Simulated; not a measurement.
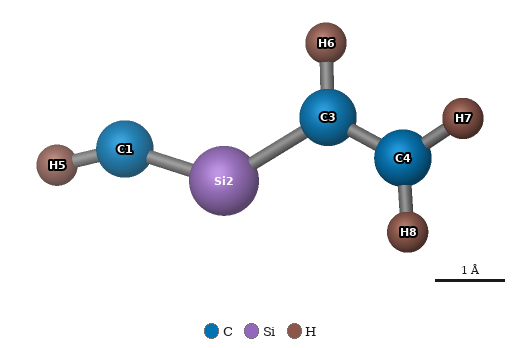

Fig. 1: The structure (ball-and-stick view, seen at a tilt; atoms are numbered from 1 in the order of the input).

## C3H4Si: single-point calculation

- system: C3H4Si
- method: RKS PBE-D4/def2-TZVPP

The geometry is a minimum found at another level. The geometry comes from this level: PBE0-D4/def2-TZVP.

Input:
```yaml
crystal:
  periodic: [false, false, false]
  atoms:
    - {symbol: C, position_ang: [-0.396357, 2.285745, -1.186572]}
    - {symbol: Si, position_ang: [-0.524993, 0.719300, -0.744964]}
    - {symbol: C, position_ang: [0.380963, -0.330028, 0.470475]}
    - {symbol: C, position_ang: [0.103512, -1.615715, 0.675859]}
    - {symbol: H, position_ang: [-0.716450, 3.124017, -1.783270]}
    - {symbol: H, position_ang: [1.175575, 0.153852, 1.031723]}
    - {symbol: H, position_ang: [0.659380, -2.202232, 1.400808]}
    - {symbol: H, position_ang: [-0.681649, -2.134929, 0.135941]}
basis:
  gaussian: {orbitals: def2-TZVPP}
hamiltonian: {xc: pbe, dispersion: d4}
```

Run on 2 threads of Arm Neoverse V1, 23 GiB of memory available, shared host.

Run as:
```bash
dft run in.yaml --threads 2 --pin off --events-out ev --progress --plain --max-ram 4352MiB
```

What the program printed:
```
Functional definition: PBE
  name "PBE"
  cite "Perdew, Burke & Ernzerhof, Phys. Rev. Lett. 77, 3865 (1996) doi:10.1103/PhysRevLett.77.3865"
  parent pbe
  parameter kappa = 0.804
  parameter beta = 0.06672455060314922
  exchange = pbe_x(kappa = kappa, mu = beta*pi^2/3)
  correlation = pbe_c(beta = beta)
1064 factors; their error is unknown
mean field evaluation 1: about -11016.4232 eV, gradient 9.9e1 eV
mean field evaluation 2: about -10946.2184 eV, gradient 1.5e2 eV
mean field evaluation 4: about -11023.1594 eV, gradient 7.4e1 eV
mean field evaluation 8: about -11042.4126 eV, gradient 1.2e0 eV
mean field evaluation 16: about -11042.3840 eV, gradient 3.4e-3 eV
mean field -11042.38399972 eV, -405.8001271929 hartree, gradient 3.7e-5 eV, S^2 0.000000; 0 other end points of the search recorded, 0 dependent functions left out
reference -11042.38403828 eV, -405.8001286100 hartree; 18, 18 occupied and 173, 173 virtual orbitals, 1064 factors
Total energy: -11042.54501431 eV, -405.8060443702 hartree
```

Results in brief:

```tsv
quantity	value
outcome	converged
total energy	−11042.5450 eV
mean-field energy	−11042.3840 eV
dispersion energy	−0.1610 eV
SCF solution under orbital rotations	stable
wall time	2.1 s (CPU time 4 s)
peak memory	0.19 GiB
```
